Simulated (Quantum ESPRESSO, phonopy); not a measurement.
# K: zero-point energy against volume, fitted and tested on a withheld row

The database entry behind the starting cell lists a temperature near 5 K, so it need not match the best structure at ambient conditions.

System: K, 1 K in the cell, space group Im-3m. From the study “K (Im-3m): phonons against volume”.

Method: DFT PBE, scalar-relativistic, plane waves, GBRV ultrasoft pseudopotentials (Quantum ESPRESSO 7.5). Settings shared by all rows: cutoff 40 Ry. The printed pressures lie 0.57 GPa below −dE/dV of the same runs on average, in a series that spans 0.41 GPa: energy and stress disagree, as they do when the basis is incomplete, so the pressures are not converged, and volume, bulk modulus and expansion from the fit are rough.

Results; the value marked ? is withheld:

```tsv
volume (Å³/atom)	zero-point energy (meV/atom)
65.705	10.66
67.046	10.41
68.387	10.19
69.728	?
71.069	9.70
72.745	9.43
```

Q: Choose a law, fit it, and give the withheld zero-point energy (volume = 69.728 Å³/atom).

**Law.** The zero-point energy is half the sum of ħω, so with a mean Grüneisen parameter its logarithm is a straight line in u = ln(V/69.728). In symbols, ln E_zp = c0 + c1 u, with zero-point energy in meV/atom.

**Fit.** Least squares on 5 rows: the means are -0.0113324 for u and 2.30934 for ln E_zp; the sums about the means are Sxx = 0.00696206 and Sxy = -0.00842473. So c1 = Sxy/Sxx = -1.2101 and c0 = 2.30934 − c1 × (-0.0113324) = 2.2956.

```tsv
volume (Å³/atom)	u	ln E_zp	computed	fit	computed − fit
65.705	-0.059427	2.3665	10.66	10.671	-0.011
67.046	-0.039223	2.3428	10.41	10.413	-0.003
68.387	-0.019419	2.3214	10.19	10.167	0.023
71.069	0.019049	2.2721	9.70	9.704	-0.004
72.745	0.042358	2.2439	9.43	9.434	-0.004
```

The slope gives a mean γ = −c1 = 1.21, weighted by frequency.

**Prediction.** At volume = 69.728 Å³/atom, u = 0, the fit gives ln E_zp = 2.2956, so the law predicts 9.930 meV/atom. The computed value is 9.96 meV/atom, 0.030 above the prediction (0.3 % of it). The row lies between fitted rows, so this is an interpolation.

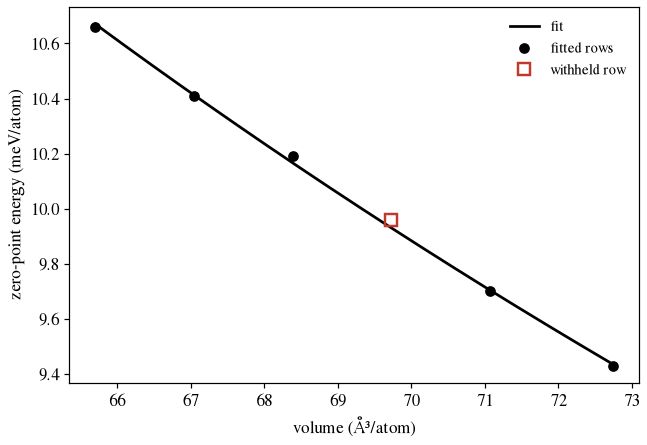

The rows, the fitted law and the withheld row.

Measured cost of this study's runs, whether or not they are used above (Quantum ESPRESSO's pw.x, PBE, K, cutoff 40 Ry), all on 8 MPI ranks of Arm Neoverse V2, shared host:

| run | atoms | k-mesh | supercell | runs | wall time |
| --- | --- | --- | --- | --- | --- |
| SCF | 1 | 6×6×6 | – | 1 | 2.1 s |
| cell relaxation | 1 | 10×10×10 | – | 1 | 25 s |
| SCF | 1 | 10×10×10 | – | 6 | 4.1 to 6.3 s each |
| SCF | 8 in the unit cell | 5×5×5 | 2×2×2 | 3 | 2.6 to 3.1 min each |
| SCF | 8 in the unit cell | 4×4×4 | 2×2×2 | 3 | 1.8 to 1.9 min each |

[Logs are printed without paths, hosts, clocks, repeated set-up lines and the standing remarks that a program may print on its own settings, such as how far it seeks lower states.]

[Hosts, paths, dates, database ids (printed as entryN), source tags and the programs' standing remarks are cut or masked in the printed files.]

[A step with changed settings may run another functional than the one named; its input shows which.]
